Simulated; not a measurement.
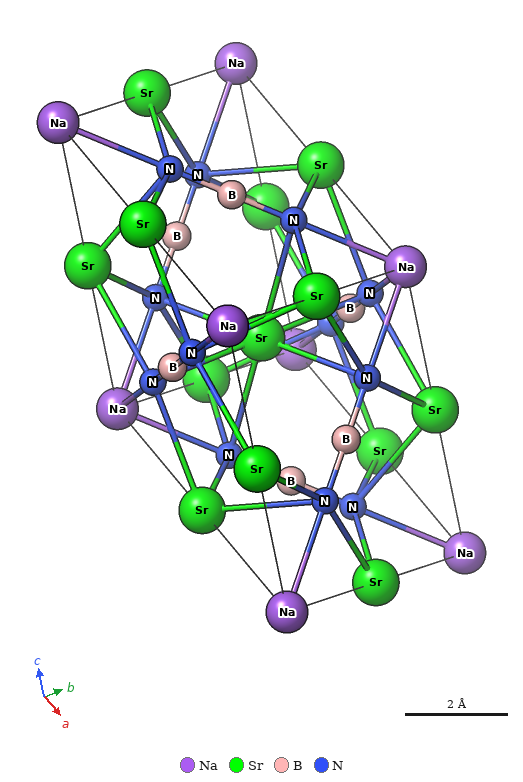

Figure 1. The structure (ball-and-stick view of the cell of the calculation, seen at an oblique angle).

NaSr4B3N6: field-gradient calculation

The run: field-gradient calculation of NaSr4B3N6 (Im-3m, 14 atoms in the cell). Method and program: DFT, PBE, plane-wave PAW, default files, scalar-relativistic, no spin polarisation.

It belongs to a series of runs on one base structure; here: cutoff 300 eV at the relaxed positions. Figures and captions count atoms from 1; the log counts them from 0 in places.

Input file:
```yaml
crystal:
  lattice:
    - [-3.784, 3.784, 3.784]
    - [3.784, -3.784, 3.784]
    - [3.784, 3.784, -3.784]
  atoms:
    - { symbol: Na, position: [0.0, 0.0, 0.0] }
    - { symbol: Sr, position: [0.5, 0.5, 0.5] }
    - { symbol: Sr, position: [0.5, 0.0, 0.0] }
    - { symbol: Sr, position: [0.0, 0.0, 0.5] }
    - { symbol: Sr, position: [0.0, 0.5, 0.0] }
    - { symbol: B, position: [0.0, 0.5, 0.5] }
    - { symbol: B, position: [0.5, 0.0, 0.5] }
    - { symbol: B, position: [0.5, 0.5, 0.0] }
    - { symbol: "N", position: [0.0, 0.3219875558, 0.3219875558] }
    - { symbol: "N", position: [0.3219875558, 0.0, 0.3219875558] }
    - { symbol: "N", position: [0.0, 0.6780124442, 0.6780124442] }
    - { symbol: "N", position: [0.6780124442, 0.0, 0.6780124442] }
    - { symbol: "N", position: [0.3219875558, 0.3219875558, 0.0] }
    - { symbol: "N", position: [0.6780124442, 0.6780124442, 0.0] }
kpoints:
  mp_grid: { grid: [5, 5, 5] }
scf:
  occupations: { method: fermi_dirac, width: 0.02 }
hamiltonian:
  xc: pbe
  pseudopotentials: { kind: paw }
output:
  forces: true
  stress: true
  populations: true
  efg:
    quadrupole_moments_barn: { Na: 0.104, Sr: 0.305, B: 0.04059, "N": 0.02044 }
    contact_densities: true
basis:
  ecutwfc: 300
```

Hardware: 1 thread of an x86-64 CPU, shared host.

Run as:
```bash
dft run input.yaml --threads 1 --pin off --max-ram 2560MiB --backend cpu --events-out ev --progress --plain --runs-dir out
```

The program's output:
```
Warning: basis.ecutwfc = 300 eV is below the records' recommended 420 eV, and the density's cutoff is lower with it unless basis.ecutrho_ratio is high enough to keep the records' density cutoff: compare with a run at a higher cutoff
Sr: output.efg is read without spin–orbit coupling, which moves field gradients at and beside such atoms by some per cent and up to a factor of two; PAW files take it under magnetization.noncollinear and magnetization.spin_orbit
Engine: dft, x86_64-unknown-linux-gnu
Pseudopotentials: kind: paw
Pseudopotential: Na, paw, valence charge 9, recommended cutoff 420 eV (normal), Na.paw
Pseudopotential: Sr, paw, valence charge 10, recommended cutoff 420 eV (normal), Sr.paw
Pseudopotential: B, paw, valence charge 3, recommended cutoff 420 eV (normal), B.paw
Pseudopotential: N, paw, valence charge 5, recommended cutoff 420 eV (normal), N.paw
Functional definition: PBE
  parameter kappa = 0.804
  parameter beta = 0.06672455060314922
  exchange = pbe_x(kappa = kappa, mu = beta*pi^2/3)
  correlation = pbe_c(beta = beta)
Crystal: 14 atoms, lattice volume = 216.727 Å³
Basis set: ecut = 300 eV, 2587 PW (Γ), exchange–correlation on 80×80×80 points (8 copies of the dense FFT grid, shifted against one another)
Bands: 58, of which v1, the nominal top of the filled ones, is band 44 counted from 1 (43 counted from 0)
Symmetry: 48 space group operations
Space group: Im-3m (ITA 229), of the structure as read, at distance tolerance 6.0e-5 Å
k-points: 10 of 125
Non-local potential: Na, projectors of the file, l = 0: 3, l = 1: 2, l = 2: 1
Non-local potential: Sr, projectors of the file, l = 0: 3, l = 1: 2, l = 2: 2
Non-local potential: B, projectors of the file, l = 0: 2, l = 1: 2, l = 2: 1
Non-local potential: N, projectors of the file, l = 0: 2, l = 1: 2, l = 2: 1
PAW form: soft (Blöchl's): semilocal exchange-correlation on the pseudo side does not see the compensation charge
PAW one-centre angular grid: Na, 110 points (default); XC on 64 Gauss nodes
PAW one-centre angular grid: Sr, 110 points (default); XC on 64 Gauss nodes
PAW one-centre angular grid: B, 110 points (default); XC on 64 Gauss nodes
PAW one-centre angular grid: N, 110 points (default); XC on 64 Gauss nodes
Initial density: superposition of atomic densities (neutral atoms: chi_scale 0, normalization atom), corrected by the library's trained network
Initial wavefunctions: pseudopotential atomic-orbital guess
Functional: x = pbe(κ = 0.804, μ = 0.2195149727645171), c = pbe(β = 0.06672455060314922)
SCF iter   1: F=—  HF=-18447.964477 eV  |F-HF|=—  |Δ(HF+E_count)|=         —  Δρ=8.39e-3  dr2=5.55e-2  ethr=1.77e-3  ⟨swp⟩=11.4  Hψ=3252  notcnv=0  defer=5
preconditioner: auto → Resta (q_TF=auto, 2.348 Å⁻¹)  ε∞=3.3  [insulator: Δε(μ)=2.026 eV  Ē_g=14.845 eV  σ=0.020 eV  W_gap=1.00  n_scr=42 (ndim 8)  ℏωp=22.3 eV  f_vac=0.000  D(μ)=0.00/eV (n_scr^D=0)  ε∞_Penn≈3.3]
SCF iter   2: F=—  HF=-18447.970723 eV  |F-HF|=—  |Δ(HF+E_count)|=   6.25e-3  Δρ=3.39e-3  dr2=7.13e-3  ethr=6.31e-5  ⟨swp⟩=3.0  Hψ=1038  notcnv=0  defer=66
SCF iter   3: F=—  HF=-18447.976430 eV  |F-HF|=—  |Δ(HF+E_count)|=   5.71e-3  Δρ=1.71e-3  dr2=9.98e-4  ethr=8.10e-6  ⟨swp⟩=2.0  Hψ=720  notcnv=0  defer=66
SCF iter   4: F=—  HF=-18447.978676 eV  |F-HF|=—  |Δ(HF+E_count)|=   2.25e-3  Δρ=3.66e-4  dr2=5.11e-5  ethr=1.13e-6  ⟨swp⟩=2.0  Hψ=754  notcnv=0  defer=66
SCF iter   5: F=—  HF=-18447.978744 eV  |F-HF|=—  |Δ(HF+E_count)|=   6.84e-5  Δρ=4.44e-5  dr2=1.15e-6  ethr=5.81e-8  ⟨swp⟩=2.0  Hψ=904  notcnv=0  defer=66
SCF iter   6: F=-18447.978746 eV  HF=-18447.978746 eV  |F-HF|=2.13e-8  |Δ(HF+E_count)|=   1.88e-6  Δρ=6.80e-6  dr2=6.54e-8  ethr=1.14e-10  ⟨swp⟩=15.1  Hψ=3315  notcnv=0
SCF 1 converged in 6 iterations: F = -18447.978746 eV  dr2 = 6.54e-8
  greatest PAW one-centre occupation: 1.002 electrons in one spin orbital (limit 2), on the Na atom at site 0 (counted from 0), in its partial waves of l = 1
```

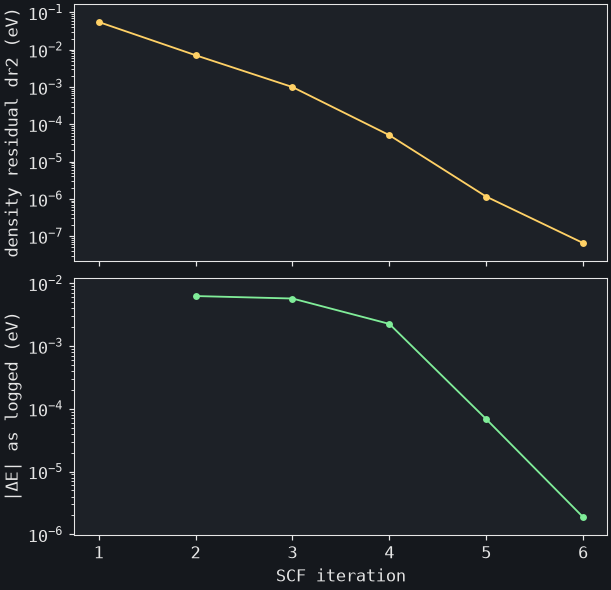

Figure 2. Convergence of the self-consistent field: density residual dr2 and size of the energy change against the SCF iteration. The residual falls at every step.

```
SCF converged after 6 iterations
Free energy (F): -18447.978746 eV
Harris-Foulkes:  -18447.978746 eV  (|F-HF|=2.13e-8)
Internal energy: -18447.978746 eV  (E = F + TS)
E sigma→0 (E₀):  -18447.978746 eV
Fermi energy:    7.926840 eV
--- Per-component energies (eV) ---
  E_band       = -518.388894
  E_kinetic    = 2041.999509
  E_local      = -5185.937497  (includes V_loc(G=0)·N_el)
  E_nonlocal   = 1226.630188
  E_hartree    = 1499.385965
  E_xc         = -1195.542523
  E_vxc        = -1278.380552  (∫ρ·V_xc dr)
  E_paw        = -12037.866617  (= ΣΔE_a)
  E_vpaw       = -321.480396  (= ΣTr[D̂ρ^β])
  E_aug_tail   = 0.005275  (compensation charges beyond the density's cutoff)
  E_ewald      = -4796.653046
  E_smearing   = -0.000000  (= −TS)
  E_closure    = 0.000000  (closes the sum)
  Σ components = -18447.978746   (vs F -18447.978746, Δ=0.00e0)
--- Forces (eV/Å), atoms counted from 1 ---
  atom   1  Na    -0.00000000     0.00000000     0.00000000
  atom   2  Sr     0.00000000    -0.00000000     0.00000000
  atom   3  Sr     0.00000000    -0.00000000    -0.00000000
  atom   4  Sr     0.00000000    -0.00000000    -0.00000000
  atom   5  Sr     0.00000000    -0.00000000     0.00000000
  atom   6  B     -0.00000000     0.00000000     0.00000000
  atom   7  B     -0.00000000    -0.00000000     0.00000000
  atom   8  B     -0.00000000    -0.00000000     0.00000000
  atom   9  N     -0.16318067    -0.00000000    -0.00000000
  atom  10  N      0.00000000    -0.16318067    -0.00000000
  atom  11  N      0.16318067     0.00000000     0.00000000
  atom  12  N     -0.00000000     0.16318067    -0.00000000
  atom  13  N     -0.00000000     0.00000000    -0.16318067
  atom  14  N      0.00000000     0.00000000     0.16318067
  max |Σ_I F_I| component: 7.29e-17 eV/Å
--- Stress (GPa, compression-positive) ---
        0.512330      -0.000000       0.000000
        0.000000       0.512330      -0.000000
       -0.000000      -0.000000       0.512330
  P = ⅓ Tr σ = 0.5123 GPa (5.123 kbar)
--- PAW observables at the nuclei: V_zz in 10²¹ V/m², potentials from the cell's mean, atoms counted from 1 ---
  atom   1  Na V_zz =    -0.000000   η = 0.0000   by run symmetry: forbidden   C_q = -0.0000 MHz
            electrostatic potential = -980.795638 V   contact ρ = 5904.893944 e/Å³
  atom   2  Sr V_zz =    -6.421450   η = 0.0000   by run symmetry: allowed   C_q = -47.3573 MHz
            electrostatic potential = -5508.393824 V   contact ρ = 401066.296288 e/Å³
  atom   3  Sr V_zz =    -6.421450   η = 0.0000   by run symmetry: allowed   C_q = -47.3573 MHz
            electrostatic potential = -5508.393824 V   contact ρ = 401066.296288 e/Å³
  atom   4  Sr V_zz =    -6.421450   η = 0.0000   by run symmetry: allowed   C_q = -47.3573 MHz
            electrostatic potential = -5508.393824 V   contact ρ = 401066.296288 e/Å³
  atom   5  Sr V_zz =    -6.421450   η = 0.0000   by run symmetry: allowed   C_q = -47.3573 MHz
            electrostatic potential = -5508.393824 V   contact ρ = 401066.296288 e/Å³
  atom   6  B  V_zz =    -3.175375   η = 0.0000   by run symmetry: allowed   C_q = -3.1165 MHz
            electrostatic potential = -325.871673 V   contact ρ = 488.121726 e/Å³
  atom   7  B  V_zz =    -3.175375   η = 0.0000   by run symmetry: allowed   C_q = -3.1165 MHz
            electrostatic potential = -325.871673 V   contact ρ = 488.121726 e/Å³
  atom   8  B  V_zz =    -3.175375   η = 0.0000   by run symmetry: allowed   C_q = -3.1165 MHz
            electrostatic potential = -325.871673 V   contact ρ = 488.121726 e/Å³
  atom   9  N  V_zz =    -1.012571   η = 0.0000   by run symmetry: allowed   C_q = -0.5004 MHz
            electrostatic potential = -514.804716 V   contact ρ = 1414.824178 e/Å³
  atom  10  N  V_zz =    -1.012571   η = 0.0000   by run symmetry: allowed   C_q = -0.5004 MHz
            electrostatic potential = -514.804716 V   contact ρ = 1414.824178 e/Å³
  atom  11  N  V_zz =    -1.012571   η = 0.0000   by run symmetry: allowed   C_q = -0.5004 MHz
            electrostatic potential = -514.804716 V   contact ρ = 1414.824178 e/Å³
  atom  12  N  V_zz =    -1.012571   η = 0.0000   by run symmetry: allowed   C_q = -0.5004 MHz
            electrostatic potential = -514.804716 V   contact ρ = 1414.824178 e/Å³
  atom  13  N  V_zz =    -1.012571   η = 0.0000   by run symmetry: allowed   C_q = -0.5004 MHz
            electrostatic potential = -514.804716 V   contact ρ = 1414.824178 e/Å³
  atom  14  N  V_zz =    -1.012571   η = 0.0000   by run symmetry: allowed   C_q = -0.5004 MHz
            electrostatic potential = -514.804716 V   contact ρ = 1414.824178 e/Å³
--- Band table (eV; the first three rows and the last of 10) ---
  k-point 0: bands = ["-43.0268", "-26.8175", "-26.7655", "-26.7655", "-26.7655", "-14.9773", "-14.9773", "-14.9773", "-9.3265", "-9.3265", "-9.3265", "-9.1139", "-9.1139", "-9.1139", "-8.7297", "-8.7297", "-8.7297", "-8.6915", "-8.6915", "-8.5549", "-7.3192", "-7.1031", "-7.1031", "-6.0190", "-6.0190", "-6.0190", "2.0483", "3.3874", "3.3874", "4.0102", "4.0102", "4.0102", "4.2837", "4.2837", "4.2837", "4.8639", "4.8639", "4.8639", "5.2285", "5.2285", "5.2285", "6.1377", "6.1377", "6.1377", "8.9460", "10.0429", "10.0429", "11.9839", "11.9839", "11.9839", "12.8099", "12.8099", "12.8099", "13.1938", "13.3110", "13.3110", "13.5490", "13.5490"]
  k-point 1: bands = ["-43.0267", "-26.8125", "-26.7703", "-26.7656", "-26.7655", "-14.9763", "-14.9757", "-14.9749", "-9.3095", "-9.3048", "-9.2501", "-9.1598", "-9.1175", "-9.0727", "-8.8621", "-8.7815", "-8.7308", "-8.7188", "-8.7147", "-8.5859", "-7.1529", "-7.0004", "-6.9900", "-6.0996", "-6.0884", "-6.0869", "2.2138", "3.3255", "3.3288", "3.8012", "3.8264", "4.0340", "4.2128", "4.2184", "4.3482", "4.4188", "4.6631", "4.7407", "5.4697", "5.6172", "5.6357", "6.1739", "6.2077", "6.2977", "9.4308", "10.1827", "10.3358", "11.5788", "11.8727", "12.0238", "12.1431", "12.4618", "12.5016", "12.8046", "13.0479", "13.4161", "13.5481", "13.9051"]
  k-point 2: bands = ["-43.0267", "-26.7994", "-26.7832", "-26.7659", "-26.7657", "-14.9761", "-14.9752", "-14.9732", "-9.2737", "-9.2600", "-9.2160", "-9.0992", "-9.0751", "-9.0730", "-8.9663", "-8.8813", "-8.8344", "-8.8072", "-8.6892", "-8.6451", "-6.8792", "-6.8072", "-6.7957", "-6.2466", "-6.2408", "-6.2302", "2.6194", "3.1388", "3.2477", "3.5409", "3.5440", "3.7886", "4.0758", "4.1263", "4.2397", "4.4067", "4.4854", "4.5623", "5.7886", "6.0300", "6.1462", "6.2033", "6.2888", "6.5322", "10.2891", "10.4413", "10.9113", "11.0691", "11.2406", "11.5916", "11.9736", "12.2076", "12.3698", "12.8523", "13.0096", "13.0867", "13.4904", "14.2359"]
  k-point 9: bands = ["-43.0268", "-26.7934", "-26.7885", "-26.7885", "-26.7437", "-14.9738", "-14.9733", "-14.9733", "-9.5006", "-9.4951", "-9.4480", "-9.0426", "-9.0426", "-8.9897", "-8.7866", "-8.7866", "-8.7402", "-8.6544", "-8.6544", "-8.6267", "-6.7142", "-6.5773", "-6.5316", "-6.4998", "-6.4998", "-6.3664", "2.7744", "3.0485", "3.0591", "3.0591", "3.4393", "3.4598", "4.1053", "4.1053", "4.1737", "4.2005", "4.2094", "4.2094", "6.3515", "6.4392", "6.4392", "6.8104", "6.8104", "6.8698", "10.2983", "10.5383", "10.5383", "10.9378", "11.0402", "11.0402", "11.3376", "11.5980", "13.2763", "13.5683", "13.5683", "14.1318", "14.2796", "14.3834"]
--- Löwdin populations: 14 sites ---
  site symbol       q [e]
     0     Na      8.3654
     1     Sr      8.2566
     2     Sr      8.2566
     3     Sr      8.2566
     4     Sr      8.2566
     5      B      3.1093
     6      B      3.1093
     7      B      3.1093
     8      N      6.0336
     9      N      6.0336
    10      N      6.0336
    11      N      6.0336
    12      N      6.0336
    13      N      6.0336
  spilling = 0.012256 (of n_electrons = 88.000000)
```

File populations.tsv:
```
# site	symbol	l	j	q
# orbitals = lowdin
# n_electrons = 88.000000
# spilling = 0.012256
0	Na	0_2S	-	1.979186
0	Na	0_3S	-	0.390835
0	Na	1_2P	-	5.995367
1	Sr	0_4S	-	1.952836
1	Sr	0_5S	-	0.325957
1	Sr	1_4P	-	5.977829
2	Sr	0_4S	-	1.952836
2	Sr	0_5S	-	0.325957
2	Sr	1_4P	-	5.977829
3	Sr	0_4S	-	1.952836
3	Sr	0_5S	-	0.325957
3	Sr	1_4P	-	5.977829
4	Sr	0_4S	-	1.952836
4	Sr	0_5S	-	0.325957
4	Sr	1_4P	-	5.977829
5	B	0_2S	-	0.711490
5	B	1_2P	-	2.397856
6	B	0_2S	-	0.711490
6	B	1_2P	-	2.397856
7	B	0_2S	-	0.711490
7	B	1_2P	-	2.397856
8	N	0_2S	-	1.493918
8	N	1_2P	-	4.539678
9	N	0_2S	-	1.493918
9	N	1_2P	-	4.539678
10	N	0_2S	-	1.493918
10	N	1_2P	-	4.539678
11	N	0_2S	-	1.493918
11	N	1_2P	-	4.539678
12	N	0_2S	-	1.493918
12	N	1_2P	-	4.539678
13	N	0_2S	-	1.493918
13	N	1_2P	-	4.539678
```

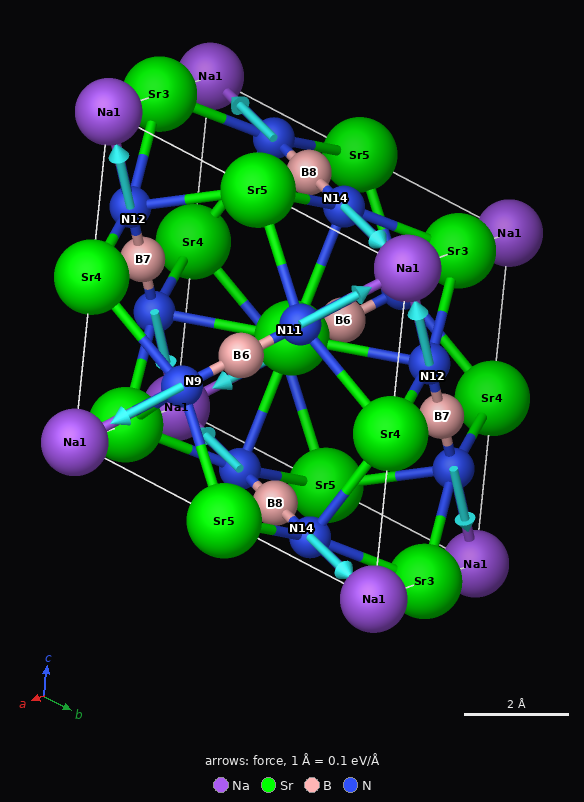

Figure 3. Forces on the atoms as teal arrows (ball-and-stick view of the cell of the calculation, seen slightly off an axis; atoms are numbered from 1 in the order of the input). The largest act on all 6 N atoms (0.16 eV/Å). The geometry is not a stationary point of this energy.

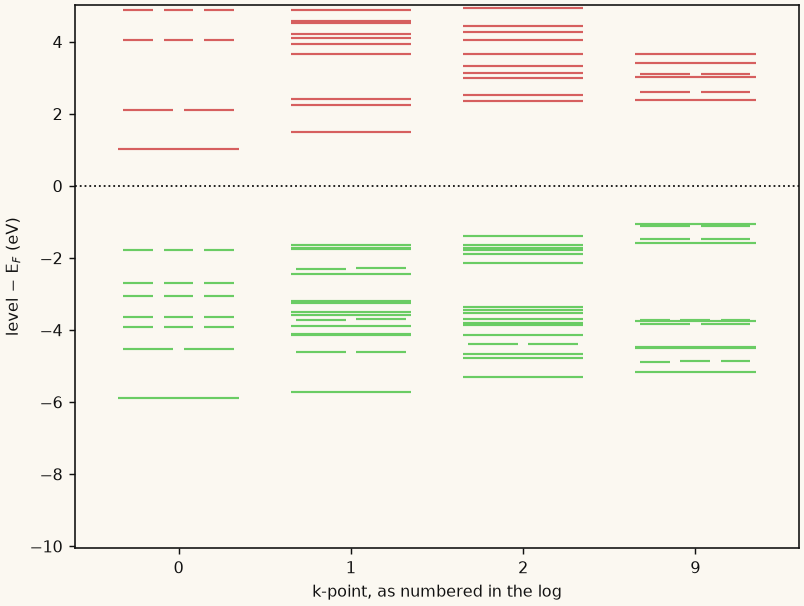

Figure 4. Kohn–Sham levels near the Fermi level (dotted) at the few k-points that the log prints; levels within 0.02 eV of each other stand side by side. Among these points the highest filled and lowest empty levels are 2.08 eV apart, which is the gap on the mesh.

Results in brief:

| quantity | value |
| --- | --- |
| outcome | converged |
| space group (tolerance 0.01 Å) | Im-3m (229) |
| electrons treated | 88 |
| free energy | −18447.9787 eV |
| Fermi energy | 7.927 eV |
| gap on the k-point mesh | 2.08 eV |
| pressure | 0.51 GPa |
| field gradient V_zz (10²¹ V/m²) | Na 0.0000, Sr −6.42, Sr −6.42, Sr −6.42, Sr −6.42, B −3.18, B −3.18, B −3.18 (the first 8 of 14 sites) |
| largest force (length of the vector) | 0.163 eV/Å |
| wall time | 4.2 s |
| peak memory | 0.48 GiB |

Remarks:

The program warns: the cutoff is below the recommended one; the field gradients leave out spin–orbit coupling.
